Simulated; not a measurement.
# The band structure of PtSb₂, by element

Geversite (PtSb₂), cubic, space group Pa3̄ (No. 205), a = 6.442 Å. Calculated with the RPBE functional (a plane-wave cutoff of 420 eV and 6 × 6 × 6 k-points). The size of the dots shows how much of each state lies on each element, as shares of the weight projected on atoms.

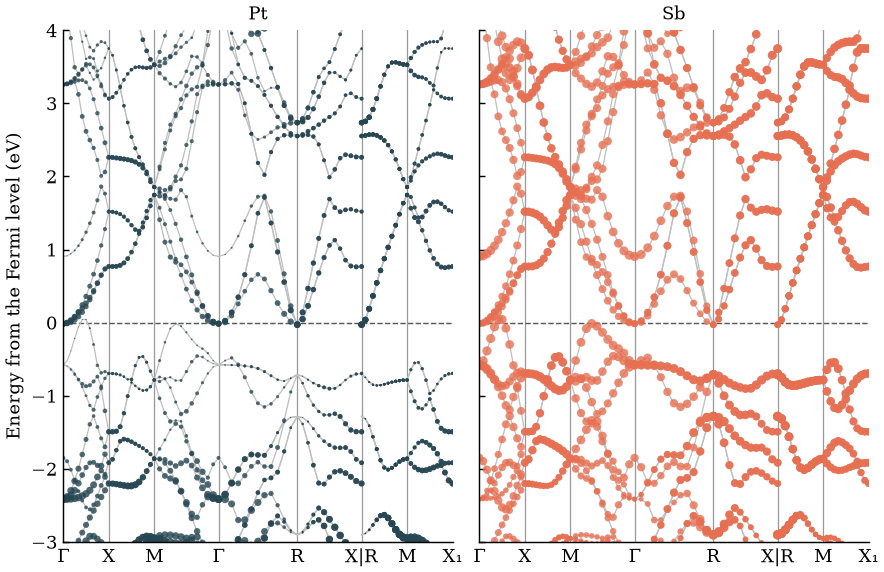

Within 0.3 eV of the Fermi level the states on these lines have 64 % of their weight on Sb and 36 % on Pt. No spin–orbit coupling is included, which for Pt and Sb changes the bands noticeably.

Cost of the run (SCF, bands and DOS, RPBE, Sb2Pt, 12 atoms, k-mesh 6×6×6, cutoff 420 eV, dense mesh 8×8×8): 65 s of wall time on 4 threads of AMD EPYC 7B13 (Zen 3), shared host.
